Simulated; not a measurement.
# CrSBr: checking a spin model with pencil and paper

The couplings of CrSBr come from one DFT run. What ordering temperature do they give in mean field, and can the program's values be reproduced by hand?

Main program and level: unnamed code; PBE with U = 3.5 eV on Cr d; plane-wave spin-polarised DFT, collinear, default PAW files, exchange couplings from one run's states.

### 1. The structure

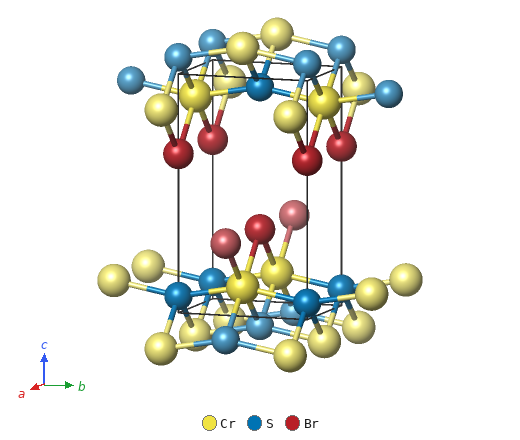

The cell as given, slightly off an axis (chromium yellow, sulfur blue, bromine red). Some periodic images of atoms are drawn too.

Coordinates:

```cif
data_structure
_symmetry_space_group_name_H-M 'Pmmn:1'
_symmetry_Int_Tables_number 59
_cell_length_a 3.5405
_cell_length_b 4.7555
_cell_length_c 8.3940
_cell_angle_alpha 90.000
_cell_angle_beta 90.000
_cell_angle_gamma 90.000
_cell_volume 141.33
loop_
_atom_site_label
_atom_site_type_symbol
_atom_site_symmetry_multiplicity
_atom_site_Wyckoff_symbol
_atom_site_fract_x
_atom_site_fract_y
_atom_site_fract_z
_atom_site_occupancy
Cr1 Cr 2 b 0.50000 0.00000 0.87874 1
S1 S 2 a 0.50000 0.50000 0.92950 1
Br1 Br 2 a 0.00000 0.00000 0.66596 1
```

### 2. Given

Input file input.yaml:

```yaml
crystal:
  lattice:
    - [3.54045614, 0.0, 0.0]
    - [0.0, 4.75547185, 0.0]
    - [0.0, 0.0, 8.39404235]
  atoms:
    - { symbol: Cr, position: [0.5, 0.0, 0.8787434], spin: 2.9 }
    - { symbol: Cr, position: [0.0, 0.5, 0.1212566], spin: 2.9 }
    - { symbol: S, position: [0.5, 0.5, 0.92950143] }
    - { symbol: S, position: [0.0, 0.0, 0.07049857] }
    - { symbol: Br, position: [0.0, 0.0, 0.66595786] }
    - { symbol: Br, position: [0.5, 0.5, 0.33404214] }
magnetization:
  spin_polarized: true
kpoints:
  mp_grid: { grid: [8, 6, 4] }
  band_path:
    path:
      - [0.0, 0.0, 0.0]
      - [0.5, 0.0, 0.0]
      - [0.5, 0.5, 0.0]
      - [0.0, 0.5, 0.0]
      - [0.0, 0.0, 0.0]
      - [0.0, 0.0, 0.5]
      - [0.5, 0.0, 0.5]
    npoints: 11
hamiltonian:
  xc: pbe
  hubbard:
    sites: [{ species: Cr, l: d, u_eff: 3.5, starting_ns: occupation_matrices }]
scf:
  occupations: { method: fermi_dirac, width: 0.1 }
  lower_state_search: "off"
output:
  write_bands: true
  eigenstates:
    nscf_kmesh: { grid: [8, 6, 4] }
    top_band: c54
    exchange_couplings: { magnetic: [{ species: Cr }] }
checkpoint:
  read: ground.run
```

The run is started by

```sh
$ dft run input.yaml --threads 4 --pin off --max-ram 8192MiB --backend cpu --events-out ev --progress --plain --runs-dir out
```

Numbers of over 12 decimals in the logs are rounded to 6 here.

The program printed:

```text
[...]
k-point 0 ↑: bands = [... 23 lower, 2.9470, 3.4831, 3.7813, 4.4415, 4.6360, 4.9447, 5.1450, 5.8636, ... 6 higher]
  k-point 1 ↑: bands = [... 23 lower, 3.1296, 3.5270, 3.6836, 4.2618, 4.7557, 4.8944, 5.0979, 5.7680, ... 6 higher]
  k-point 2 ↑: bands = [... 23 lower, 3.3105, 3.5726, 3.5943, 4.0271, 4.8425, 4.9475, 4.9671, 5.7220, ... 6 higher]
  k-point 59 ↓: bands = [... 23 lower, 3.8911, 8.5095, 8.5095, 8.9435, 8.9435, 9.1656, 9.1656, 9.6350, ... 6 higher]
Occupation matrices written to <dir>
[key lines of the parts left out:]
SCF converged after 12 iterations
Magnetization: 6.0006 μB (30.0003 up, 23.9997 down)
Free energy (F): -14126.524480 eV
Fermi energy:    5.390493 eV
```

Run time: 3.5 min. Hardware: 4 threads of Arm Neoverse V2, shared host; peak memory 1.9 GiB.

This run about the ferromagnetic state, at constrained moments, gave the couplings below. The convention is E = −Σ J_ij e_i·e_j over ordered pairs of unit vectors, so every pair counts twice and J > 0 favours parallel moments. The Cr atoms that carry the moments see the same couplings, so one of them stands for all; s is +1 for neighbours whose moment is parallel in this state and −1 for opposed ones.

| distance (Å) | neighbours z | s | J (meV) |
| --- | --- | --- | --- |
| 3.54 | 2 | +1 | 7.92 |
| 3.60 | 4 | +1 | 7.44 |
| 4.76 | 2 | +1 | 2.79 |

Shells beyond 4.76 Å are left out: from this cut on the running sum stays, over the next shells, within 2.5 % of the sum out to 11.9 Å, so closeness to the program's value is partly built in; the exercise shows the formula.

### 3. The molecular field

In mean field each spin sees h = 2 J₀ m along its own direction, with J₀ = Σ z s J (the 2 comes from counting each pair twice). For classical unit spins m = coth x − 1/x with x = h/k_BT, which is x/3 for small x, so order sets in at k_BT = 2 J₀/3.

| distance (Å) | z × s × J | term (meV) | running J₀ (meV) | 2 J₀/3k_B (K) |
| --- | --- | --- | --- | --- |
| 3.54 | 2 × (+1) × (7.92) | 15.8 | 15.8 | 123 |
| 3.60 | 4 × (+1) × (7.44) | 29.8 | 45.6 | 353 |
| 4.76 | 2 × (+1) × (2.79) | 5.58 | 51.2 | 396 |

With k_B = 0.08617 meV/K: T = 2 × 51.18 / (3 × 0.08617) = 396 K. The program, summing all shells, gives 394 K.

### 4. Energies of other orders

The energy of a collinear order is −Σ z s J a spin, with the signs s of that order. Summed by program over every pair out to 11.9 Å, against the free energies of self-consistent runs at a smearing of 0.1 eV (meV a magnetic atom, above «ferro ++»; q in fractions of the reciprocal vectors of the smallest cell):

| typed order | from the couplings | self-consistent | largest moment (μB) |
| --- | --- | --- | --- |
| antiferro q=(0,1/2,0) +−+− | 41.9 | 39.6 | 2.93 |
| antiferro q=(1/2,0,0) +−+− | 62.5 | 59.2 | 2.88 |
| antiferro +− | 63.6 | 61.2 | 2.89 |
| antiferro q=(1/2,1/2,0) +−+− | 74.7 | 67.7 | 2.89 |

### 5. Outcome

```yaml
j0_from_the_table: 51.2 meV
mean_field_temperature_by_hand: 396 K
mean_field_temperature_of_the_program: 394 K
```

**Reading.** The table gives J₀ = 51.2 meV and a mean-field temperature of 396 K, 0.37 % from the program's value. Summed by distance, the neighbours at 3.60 Å support the order most, with 29.8 meV. The couplings miss the energies of the other orders by up to 10 %; leaving out the last 1 Å of pairs moves the sums by under 0.01 meV. Couplings as large as those listed do not join the spins in all three directions, so the real order hangs on weaker ones, and an isotropic model of layers or chains alone would not order above 0 K. Fluctuations lower the estimate: 169 K by Tyablikov, against 394 K in mean field. The measured 140 K (Neel temperature from power-law fit of ordered moment; “Dynamic Magnetic Crossover at the Origin of the Hidden-Order in van der Waals Antiferromagnet CrSBr” (2022, arxiv:2203.11785)) is not set against the computed temperatures: the state computed is of another kind than the measured one, or its couplings lead away from it.

To bear in mind: This exercise is set only for crystals whose listed pairs give the program's mean-field value within 4 %, so that agreement is no test of the method. Temperatures are for classical spins of fixed length. The cell is a computed entry of a database, at its computed volume; whether it is the phase that this substance takes at low temperature was not checked, so the results belong to this structure alone. Left out of this account: 1 Monte Carlo run that failed a check (kept pairs that miss the full mean field or do not join the spins in all directions, a cold end out of equilibrium, or a doubtful anisotropy). The program's own search for lower states was off in the run that this rests on.

[Logs and program files are shortened in this print: banners, set-up blocks, solver, clock and traceback lines can be left out without a mark of their own.]

[Logs are printed without paths, hosts, clocks, repeated set-up lines and the standing remarks that a program may print on its own settings, such as how far it seeks lower states.]

[Hosts, paths, dates, database ids (printed as entryN), source tags and the programs' standing remarks are cut or masked in the printed files.]

[Where a cell is said to come from a database of computed structures, the database is the Materials Project.]
